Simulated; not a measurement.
# Atoms in Ba₂YOsO₆

Ba₂YOsO₆ (space group Fm3̄m, No. 225); a = 8.315 Å. The picture shows the structure after relaxing cell and atoms with PBEsol.

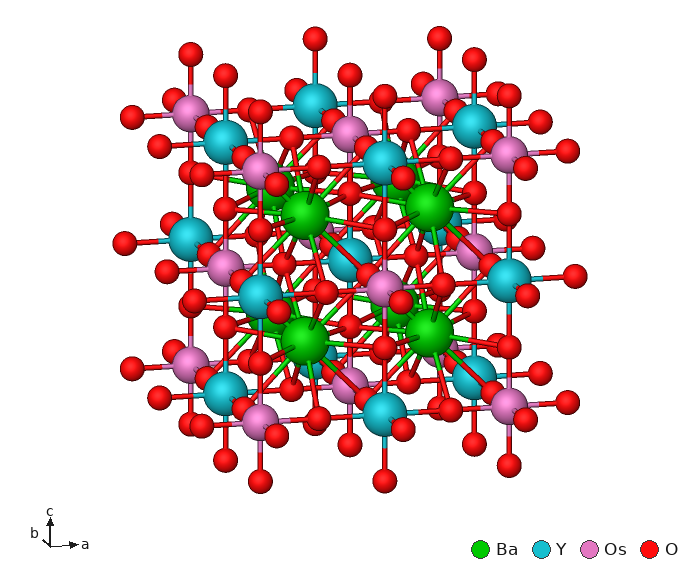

Atoms beyond the cell are drawn where they complete the neighbours of those inside.

Around each Ba lie twelve O, at the corners of a cuboctahedron, 2.94 Å away. Around each Y lie six O, at the corners of a regular octahedron, 2.20 Å away. Around each Os lie six O, at the corners of a regular octahedron, 1.96 Å away. The BaO₁₂ cuboctahedra share faces and corners with one another. No two YO₆ octahedra have an atom in common. Each O is bound to four Ba, one Os and one Y. Taken together, the bonds run through the whole crystal in three dimensions.

The conventional cell holds 4 formula units in 575.0 Å³, which makes a density of 7.51 g/cm³.

Cost of the run (cell relaxation, PBEsol, spin-polarised, Ba2YOsO6, 10 atoms, k-mesh 6×6×6, cutoff 420 eV): 20 s of wall time on 8 threads of Arm Neoverse V2, shared host.
